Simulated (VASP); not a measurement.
# Band structure of RuAs

RuAs (space group Pnma, No. 62); a = 5.807 Å, b = 3.387 Å and c = 6.452 Å. The bands below were computed with PBEsol in VASP (5 × 9 × 5 k-points). Dots are the computed points. Zero is the Fermi level.

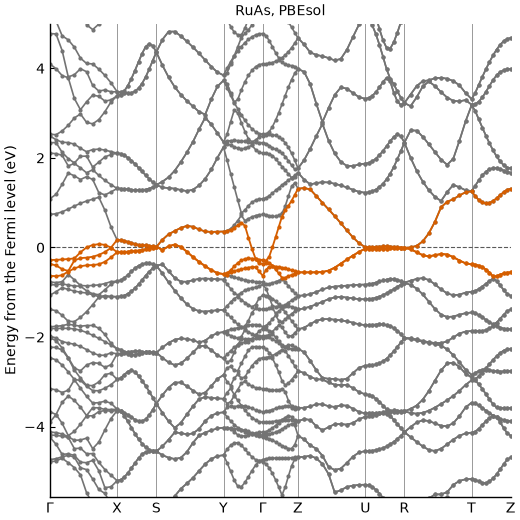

There is no gap: three bands pass through the Fermi level on the path. The lowest of them runs from −0.68 eV between Z and Γ (about 36 % of the way from Z) to 0.07 eV between S and Y (about 27 % of the way from S). Another, higher up, runs from −0.65 eV between Z and T (about 45 % of the way from Z) to 0.07 eV between S and Y (about 27 % of the way from S). The run leaves out spin–orbit coupling, which splits some of these bands by up to a few tenths of an eV.

Measured cost: 2.3 min on 8 MPI ranks of AMD EPYC 7R13 (Zen 3), shared host (VASP, SCF and bands, PBEsol, AsRu, 8 atoms, k-mesh 5×9×5, cutoff 400 eV).
